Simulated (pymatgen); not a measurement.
# How thermal motion changes the powder pattern of VPbBiO₅

VPbBiO₅ (space group P1, No. 1), with a = 5.831 Å, b = 7.318 Å, c = 7.329 Å, α = 106.3°, β = 98.0° and γ = 112.4° (computed by DFT). The lines were computed for Cu Kα radiation (1.5418 Å) by kinematic theory, once with the atoms at rest and then with B factors that average 0.46 Å², 0.91 Å² and 1.82 Å². Each pattern is scaled to its strongest line; the right panel compares each line with its height for atoms at rest, relative to the line at the lowest angle.

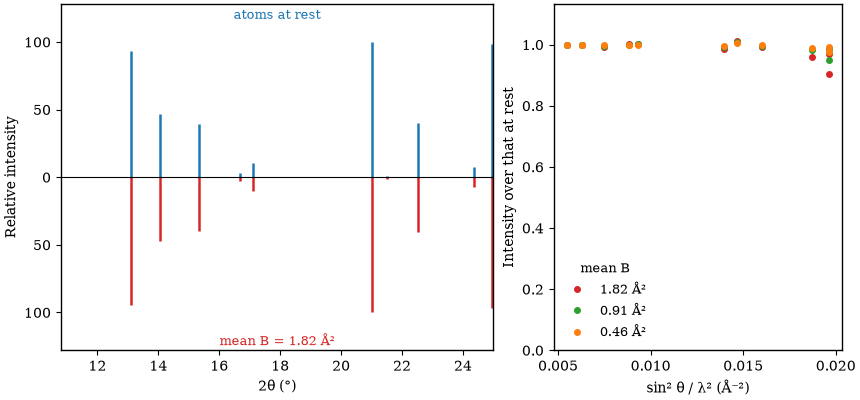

Thermal motion leaves every line where it is and weakens it by exp(−2B sin² θ/λ²), the more the higher the angle. (012̄) at 24.95°, the line at the highest angle that all runs share, keeps 90 % of its intensity when B averages 1.82 Å², measured against (001) at 13.10°. The formula with that mean B gives 95 %. The difference comes from the atoms' unlike B factors, which weigh differently in each line. Whether VPbBiO₅ takes this structure at room conditions isn't tested here.

Measured cost of the runs behind these results (pymatgen, X-ray powder pattern, VBiPbO5): 4 runs, 2 to 2.4 s each, on 1 thread of AMD EPYC 7R43 (Zen 3), shared host.
